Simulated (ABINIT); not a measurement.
The calculation's input:

```
ndtset 2

pp_dirpath "./"
pseudos "Cu.GGA_PBE-JTH.xml, O.GGA_PBE-JTH.xml"

acell 5.3988300062 5.3988300062 4.343424 Angstrom
rprim
     0.2616520613    -0.9651622655     0.0000000000
     0.2616520613     0.9651622655     0.0000000000
     0.0000000000     0.0000000000     1.0000000000
ntypat 2
znucl 29 8
natom 6
typat 1 1 2 2 2 2
xcart
     2.6694554695     6.5530427096     6.1559113523
     2.6694554695    -6.5530427096     2.0519704508
     2.6694554695    -5.6909085636     6.1559113523
     2.6694554695     5.6909085636     2.0519704508
     2.6694554695    -1.0139534149     6.1559113523
     2.6694554695     1.0139534149     2.0519704508
chkprim 0
chksymtnons 0
tolsym 1.0e-6

ecut 26.0
pawecutdg 48.0
pawxcdev 0

ixc -116133

occopt 3
tsmear 0.05 eV

nstep 100

iomode 3
prtwf 0
prteig 0
prtebands 0
enunit 1
prtden1 1
prtvha1 1
prtvclmb1 1
prtpot1 1

kptopt1 1
ngkpt1 10 10 6
nshiftk1 1
shiftk1 0.0 0.0 0.0
nband1 38
tolvrs1 1.0e-9

iscf2 -2
getden2 1
nband2 44
nbdbuf2 4
tolwfr2 1.0e-11
kptopt2 -11
ndivsm2 6
prteig2 1
kptbounds2
     0.0000000000     0.0000000000     0.0000000000
     0.2683733209     0.2683733209     0.0000000000
     0.0000000000     0.5000000000     0.0000000000
     0.0000000000     0.5000000000     0.5000000000
     0.2683733209     0.2683733209     0.5000000000
     0.0000000000     0.0000000000     0.5000000000
     0.0000000000     0.0000000000     0.0000000000
    -0.5000000000     0.5000000000     0.0000000000
    -0.2683733209     0.7316266791     0.0000000000
    -0.2683733209     0.7316266791     0.5000000000
    -0.5000000000     0.5000000000     0.5000000000
    -0.5000000000     0.5000000000     0.0000000000
```

Launched as:

```sh
mpirun --bind-to none -np 4 abinit run.abi > log 2>&1
```

Below, planes, directions and counts refer to the conventional cell (a = 2.83 Å, b = 10.42 Å, c = 4.34 Å, α = 90.00°, β = 90.00°, γ = 90.00°).

Space group Cmcm; a structure from a database of computed crystals, not necessarily the ambient phase; not relaxed (largest force 0.4 eV/Å); computed pressure about −8 GPa in this cell.

These are results of ABINIT 10.8.3, Kohn-Sham DFT of a periodic cell, PBEsol, JTH PAW PBE v2.0, not measurements.

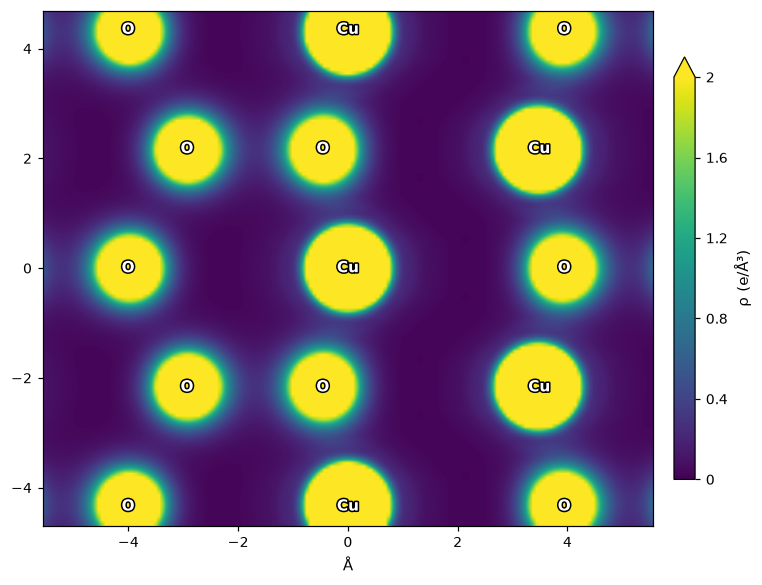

CuO2. Valence electron density on the (100) plane of the conventional cell.

**What do the fields say about this system?**

The section cuts through Cu and O sites.
Between the atoms the lowest density in this plane is 0.02 e/Å³.

Timing: the PBEsol band structure behind this (6 atoms in its input) took 6.9 min of wall time on 4 MPI ranks of Arm Neoverse V2. The host was shared with other jobs, which can slow a run.
